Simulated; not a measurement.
**Geometry relaxation of Si₂H₆O**

Si₂H₆O, computed with RKS PBE0-D4/def2-TZVP.

Figures and captions count atoms from 1; the log counts them from 0 in places.

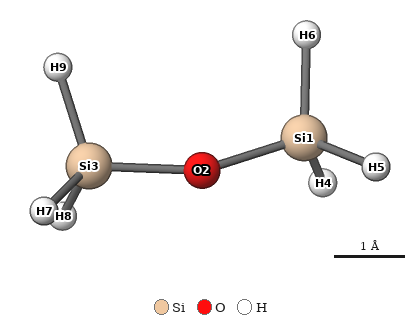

The starting structure (ball-and-stick view, seen at a tilt; atoms are numbered from 1 in the order of the input).

Input file:
```yaml
crystal:
  periodic: [false, false, false]
  atoms:
    - {symbol: Si, position_ang: [-1.263424, -0.593269, 0.940128]}
    - {symbol: O, position_ang: [0.049182, -0.080602, 0.109669]}
    - {symbol: Si, position_ang: [1.646051, 0.266735, 0.180608]}
    - {symbol: H, position_ang: [-1.093156, -2.015088, 1.337908]}
    - {symbol: H, position_ang: [-2.447467, -0.459672, 0.058185]}
    - {symbol: H, position_ang: [-1.450750, 0.232469, 2.162047]}
    - {symbol: H, position_ang: [2.046904, 0.857616, -1.118429]}
    - {symbol: H, position_ang: [2.428115, -0.972223, 0.429912]}
    - {symbol: H, position_ang: [1.910659, 1.235663, 1.276503]}
basis:
  gaussian: {orbitals: def2-TZVP}
hamiltonian: {xc: pbe0, dispersion: d4}
relax: {f_tol: 0.005, max_steps: 200}
```

Command:
```bash
dft run in.yaml --threads 4 --pin off --events-out ev --progress --plain --max-ram 9574MiB
```

What the program printed:
```
Functional definition: PBE0
  name "PBE0"
  cite "Adamo & Barone, J. Chem. Phys. 110, 6158 (1999) doi:10.1063/1.478522"
  cite "Perdew, Burke & Ernzerhof, Phys. Rev. Lett. 77, 3865 (1996) doi:10.1103/PhysRevLett.77.3865"
  parent pbe
  parameter a = 0.25
  parameter kappa = 0.804
  parameter beta = 0.06672455060314922
  exchange = (1 - a)*pbe_x(kappa = kappa, mu = beta*pi^2/3) + a*exact_x
  correlation = pbe_c(beta = beta)
951 factors; their error is unknown
mean field evaluation 1: about -17890.0867 eV, gradient 5.1e1 eV
mean field evaluation 2: about -17880.4811 eV, gradient 8.8e1 eV
mean field evaluation 4: about -17894.2169 eV, gradient 7.8e-1 eV
mean field evaluation 8: about -17894.2881 eV, gradient 1.2e-1 eV
mean field -17894.28810393 eV, -657.6029586354 hartree, gradient 2.9e-5 eV, S^2 0.000000; 0 other end points of the search recorded, 0 dependent functions left out
the calculation of the forces begins
reference -17894.28813893 eV, -657.6029599217 hartree; 21, 21 occupied and 120, 120 virtual orbitals, 951 factors
relax step   1: F+E_penalty+E_count = -17894.42352084 eV  Δ(F+E_penalty+E_count) = +0.000e0 eV  max|allowed force component| = 5.303e-2 eV/Å  Δτ_max = 0.0000 Å  (23 SCF iters, accepted)
these checks for a lower state are left out or cut short: starts, cluster_reference, orbital_swaps, neighbouring_geometries, increment
951 factors; their error is unknown
mean field evaluation 16: about -17894.2185 eV, gradient 1.3e-1 eV
mean field -17894.28818591 eV, -657.6029616479 hartree, gradient 5.3e-6 eV, S^2 0.000000; 0 other end points of the search recorded, 0 dependent functions left out
the calculation of the forces begins
reference -17894.28822091 eV, -657.6029629341 hartree; 21, 21 occupied and 120, 120 virtual orbitals, 951 factors
relax step   2: F+E_penalty+E_count = -17894.42358988 eV  Δ(F+E_penalty+E_count) = -6.904e-5 eV  max|allowed force component| = 2.510e-2 eV/Å  Δτ_max = 0.0017 Å  (22 SCF iters, accepted)
these checks for a lower state are left out or cut short: starts, cluster_reference, orbital_swaps, neighbouring_geometries, increment
951 factors; their error is unknown
mean field -17894.28819372 eV, -657.6029619350 hartree, gradient 8.0e-5 eV, S^2 0.000000; 0 other end points of the search recorded, 0 dependent functions left out
the calculation of the forces begins
reference -17894.28822872 eV, -657.6029632211 hartree; 21, 21 occupied and 120, 120 virtual orbitals, 951 factors
relax step   3: F+E_penalty+E_count = -17894.42361699 eV  Δ(F+E_penalty+E_count) = -2.711e-5 eV  max|allowed force component| = 8.399e-3 eV/Å  Δτ_max = 0.0010 Å  (18 SCF iters, accepted)
these checks for a lower state are left out or cut short: starts, cluster_reference, orbital_swaps, neighbouring_geometries, increment
951 factors; their error is unknown
mean field evaluation 32: about -17894.2883 eV, gradient 9.7e-6 eV
mean field -17894.28831641 eV, -657.6029664438 hartree, gradient 9.7e-6 eV, S^2 0.000000; 0 other end points of the search recorded, 0 dependent functions left out
the calculation of the forces begins
reference -17894.28835142 eV, -657.6029677304 hartree; 21, 21 occupied and 120, 120 virtual orbitals, 951 factors
relax step   4: F+E_penalty+E_count = -17894.42367688 eV  Δ(F+E_penalty+E_count) = -5.989e-5 eV  max|allowed force component| = 3.596e-3 eV/Å  Δτ_max = 0.0066 Å  (27 SCF iters, accepted)
these checks for a lower state are left out or cut short: starts, cluster_reference, orbital_swaps, neighbouring_geometries, increment
951 factors; their error is unknown
mean field -17894.28853529 eV, -657.6029744875 hartree, gradient 9.4e-6 eV, S^2 0.000000; 0 other end points of the search recorded, 0 dependent functions left out
the calculation of the forces begins
reference -17894.28857033 eV, -657.6029757753 hartree; 21, 21 occupied and 120, 120 virtual orbitals, 951 factors
relax step   5: F+E_penalty+E_count = -17894.42373069 eV  Δ(F+E_penalty+E_count) = -5.381e-5 eV  max|allowed force component| = 6.657e-3 eV/Å  Δτ_max = 0.0171 Å  (26 SCF iters, accepted)
these checks for a lower state are left out or cut short: starts, cluster_reference, orbital_swaps, neighbouring_geometries, increment
951 factors; their error is unknown
mean field -17894.28852785 eV, -657.6029742141 hartree, gradient 1.2e-5 eV, S^2 0.000000; 0 other end points of the search recorded, 0 dependent functions left out
the calculation of the forces begins
reference -17894.28856290 eV, -657.6029755021 hartree; 21, 21 occupied and 120, 120 virtual orbitals, 951 factors
relax step   6: F+E_penalty+E_count = -17894.42370868 eV  Δ(F+E_penalty+E_count) = +2.201e-5 eV  max|allowed force component| = 1.145e-2 eV/Å  Δτ_max = 0.0026 Å  (22 SCF iters, rejected (line search))
these checks for a lower state are left out or cut short: starts, cluster_reference, orbital_swaps, neighbouring_geometries, increment
951 factors; their error is unknown
mean field -17894.28853643 eV, -657.6029745293 hartree, gradient 5.5e-5 eV, S^2 0.000000; 0 other end points of the search recorded, 0 dependent functions left out
the calculation of the forces begins
reference -17894.28857147 eV, -657.6029758171 hartree; 21, 21 occupied and 120, 120 virtual orbitals, 951 factors
relax step   7: F+E_penalty+E_count = -17894.42373726 eV  Δ(F+E_penalty+E_count) = -6.575e-6 eV  max|allowed force component| = 5.490e-4 eV/Å  Δτ_max = 0.0013 Å  (18 SCF iters, accepted)
951 factors; their error is unknown
mean field evaluation 64: about -17894.2885 eV, gradient 1.1e-4 eV
```

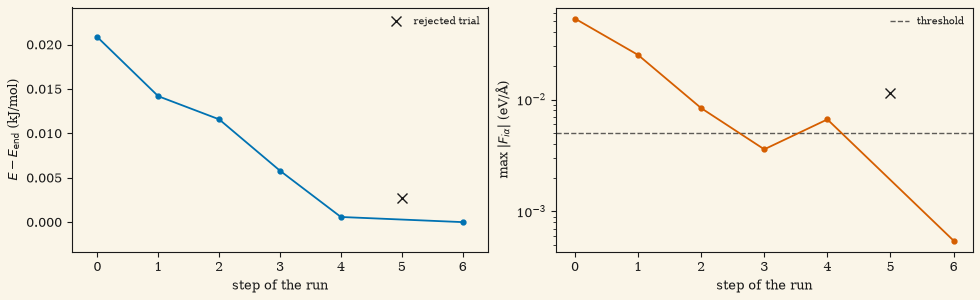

Progress of the relaxation, step by step (the first geometry is step 0 here and step 1 in the log).

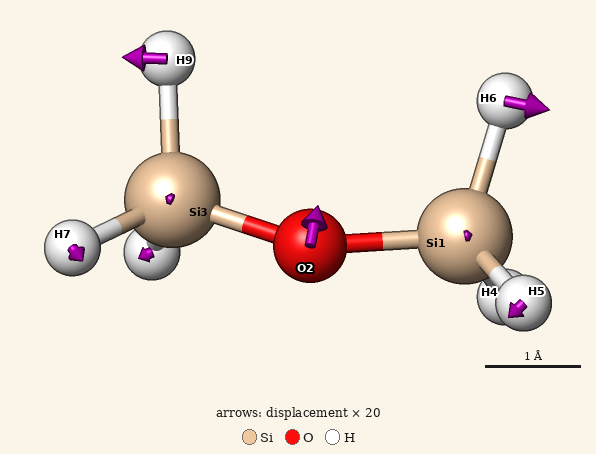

The starting structure with the displacements as pink arrows, magnified 20 times (ball-and-stick view, seen at a tilt). The two geometries are laid on each other by the best rigid fit. The largest move after the best rigid fit is that of H6, 0.025 Å. By element the largest moves are H 0.025 Å, O 0.025 Å, Si 0.004 Å. After 6 geometry steps the energy has fallen by 0.02 kJ/mol. The largest force component goes from 0.053 to 0.00055 eV/Å. The line search rejected the trial step at point 5 (counted from 0) and went back. (Atoms are counted from 1 in the order of the input.)

```
mean field -17894.28853643 eV, -657.6029745293 hartree, gradient 5.5e-5 eV, S^2 0.000000; 1 other end points of the search recorded, 0 dependent functions left out
the calculation of the forces begins
reference -17894.28857147 eV, -657.6029758171 hartree; 21, 21 occupied and 120, 120 virtual orbitals, 951 factors
Total energy: -17894.42377230 eV, -657.6079443561 hartree
Atom 0 at    -1.267148    -0.593754     0.942588 Å, force    -0.000198    -0.000183    -0.000401 eV/Å
Atom 1 at     0.053516    -0.074541     0.133046 Å, force    -0.000088     0.000549     0.000350 eV/Å
Atom 2 at     1.650153     0.268310     0.180940 Å, force     0.000026    -0.000051    -0.000506 eV/Å
Atom 3 at    -1.099093    -2.016720     1.337905 Å, force     0.000291     0.000159     0.000233 eV/Å
Atom 4 at    -2.442067    -0.461509     0.048046 Å, force     0.000058    -0.000012     0.000135 eV/Å
Atom 5 at    -1.474994     0.226430     2.165056 Å, force     0.000100    -0.000176    -0.000184 eV/Å
Atom 6 at     2.038636     0.854601    -1.124228 Å, force     0.000042     0.000010     0.000137 eV/Å
Atom 7 at     2.433408    -0.971461     0.423578 Å, force    -0.000210     0.000030     0.000274 eV/Å
Atom 8 at     1.933703     1.240273     1.269599 Å, force    -0.000022    -0.000327    -0.000037 eV/Å
Dipole moment:     0.017272    -0.010748     0.054004 e Å
```

Trajectory as extended XYZ (Å, eV, eV/Å), 7 frames, from step=1 to step=7:
```
9
Properties=species:S:1:pos:R:3:forces:R:3 step=1 energy=-17894.42352
Si   -1.2634   -0.5933    0.9401    0.0365   0.0154  -0.0339
O     0.0492   -0.0806    0.1097    0.0114  -0.0043   0.0304
Si    1.6461    0.2667    0.1806   -0.0530  -0.0102  -0.0107
H    -1.0932   -2.0151    1.3379   -0.0043  -0.0028   0.0031
H    -2.4475   -0.4597    0.0582   -0.0055  -0.0021   0.0060
H    -1.4507    0.2325    2.1620   -0.0053  -0.0006   0.0028
H     2.0469    0.8576   -1.1184    0.0082   0.0021   0.0006
H     2.4281   -0.9722    0.4299    0.0060   0.0001   0.0006
H     1.9107    1.2357    1.2765    0.0060   0.0024   0.0011
9
Properties=species:S:1:pos:R:3:forces:R:3 step=2 energy=-17894.42359
Si   -1.2633   -0.5933    0.9397    0.0155   0.0083  -0.0175
O     0.0492   -0.0806    0.1099    0.0085  -0.0035   0.0230
Si    1.6457    0.2667    0.1802   -0.0251  -0.0041  -0.0069
H    -1.0943   -2.0152    1.3382    0.0001  -0.0008   0.0001
H    -2.4486   -0.4601    0.0593   -0.0010  -0.0008   0.0004
H    -1.4522    0.2319    2.1618   -0.0003   0.0005   0.0008
H     2.0485    0.8579   -1.1181    0.0014   0.0003  -0.0004
H     2.4291   -0.9716    0.4296    0.0006  -0.0009  -0.0001
H     1.9120    1.2357    1.2758    0.0004   0.0009   0.0007
9
Properties=species:S:1:pos:R:3:forces:R:3 step=3 energy=-17894.42362
Si   -1.2629   -0.5930    0.9394   -0.0063  -0.0013  -0.0019
O     0.0495   -0.0805    0.1109    0.0023  -0.0009   0.0084
Si    1.6451    0.2666    0.1803    0.0044   0.0021  -0.0050
H    -1.0941   -2.0150    1.3380    0.0003   0.0000  -0.0002
H    -2.4483   -0.4603    0.0592    0.0002   0.0002  -0.0005
H    -1.4524    0.2320    2.1617   -0.0001   0.0002  -0.0003
H     2.0482    0.8578   -1.1181   -0.0004  -0.0001  -0.0002
H     2.4288   -0.9717    0.4294   -0.0003  -0.0001  -0.0001
H     1.9121    1.2357    1.2757    0.0000  -0.0001  -0.0002
9
Properties=species:S:1:pos:R:3:forces:R:3 step=4 energy=-17894.42368
Si   -1.2642   -0.5933    0.9402   -0.0017  -0.0004   0.0003
O     0.0507   -0.0791    0.1172    0.0010  -0.0004   0.0036
Si    1.6466    0.2671    0.1804    0.0016   0.0006  -0.0007
H    -1.0956   -2.0155    1.3379   -0.0002  -0.0009   0.0000
H    -2.4467   -0.4605    0.0562   -0.0010   0.0003  -0.0017
H    -1.4584    0.2304    2.1626   -0.0010   0.0003   0.0005
H     2.0457    0.8569   -1.1198   -0.0002   0.0005  -0.0018
H     2.4302   -0.9715    0.4279    0.0006  -0.0007  -0.0003
H     1.9179    1.2370    1.2740    0.0008   0.0007   0.0001
9
Properties=species:S:1:pos:R:3:forces:R:3 step=5 energy=-17894.42373
Si   -1.2671   -0.5938    0.9429   -0.0039  -0.0014  -0.0048
O     0.0538   -0.0755    0.1329    0.0008   0.0010   0.0050
Si    1.6502    0.2683    0.1813    0.0012   0.0012  -0.0067
H    -1.1003   -2.0171    1.3376    0.0014   0.0015   0.0019
H    -2.4419   -0.4611    0.0480    0.0010   0.0008   0.0018
H    -1.4748    0.2266    2.1653    0.0018  -0.0014  -0.0016
H     2.0383    0.8545   -1.1242   -0.0001   0.0001   0.0018
H     2.4344   -0.9711    0.4233   -0.0012   0.0011   0.0026
H     1.9334    1.2410    1.2695   -0.0010  -0.0029  -0.0001
9
Properties=species:S:1:pos:R:3:forces:R:3 step=6 energy=-17894.42371 accepted=F
Si   -1.2678   -0.5942    0.9422    0.0049   0.0038   0.0080
O     0.0541   -0.0748    0.1349   -0.0010   0.0005  -0.0052
Si    1.6506    0.2685    0.1802   -0.0012  -0.0019   0.0115
H    -1.0995   -2.0167    1.3392   -0.0029  -0.0013  -0.0060
H    -2.4418   -0.4602    0.0466    0.0017  -0.0043   0.0008
H    -1.4764    0.2251    2.1652   -0.0015   0.0026  -0.0009
H     2.0371    0.8551   -1.1255    0.0007  -0.0029   0.0019
H     2.4342   -0.9707    0.4245    0.0003  -0.0011  -0.0073
H     1.9356    1.2395    1.2692   -0.0011   0.0045  -0.0027
9
Properties=species:S:1:pos:R:3:forces:R:3 step=7 energy=-17894.42374
Si   -1.2671   -0.5938    0.9426   -0.0002  -0.0002  -0.0004
O     0.0535   -0.0745    0.1330   -0.0001   0.0005   0.0003
Si    1.6502    0.2683    0.1809    0.0000  -0.0001  -0.0005
H    -1.0991   -2.0167    1.3379    0.0003   0.0002   0.0002
H    -2.4421   -0.4615    0.0480    0.0001   0.0000   0.0001
H    -1.4750    0.2264    2.1651    0.0001  -0.0002  -0.0002
H     2.0386    0.8546   -1.1242    0.0000   0.0000   0.0001
H     2.4334   -0.9715    0.4236   -0.0002   0.0000   0.0003
H     1.9337    1.2403    1.2696    0.0000  -0.0003   0.0000
```

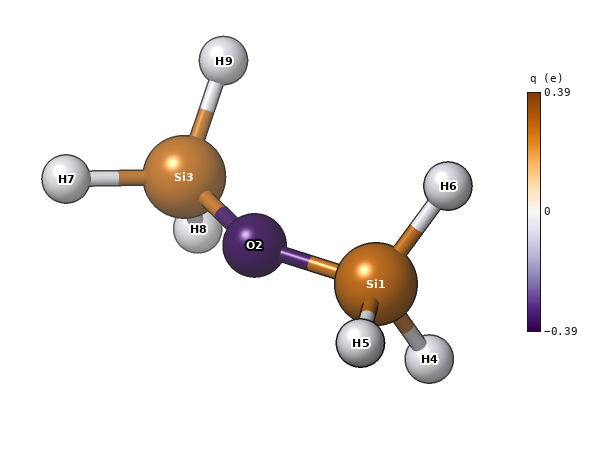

Mulliken charges, as the colour of each atom (ball-and-stick view, seen at a tilt; atoms are numbered from 1 in the order of the input; Mulliken charges depend strongly on the basis). By element: Si +0.28, O −0.37 and H −0.03 e.

Key numbers:

```tsv
quantity	value
outcome	converged
total energy	−17894.4238 eV
mean-field energy	−17894.2886 eV
dispersion energy	−0.1352 eV
SCF solution under orbital rotations	stable
largest force (length of the vector) at the end	0.001 eV/Å
dipole moment	0.28 D
hardware	4 threads of Arm Neoverse V1, 23 GiB of memory available, shared host
wall time	9.5 s (CPU time 34 s)
peak memory	0.58 GiB
```
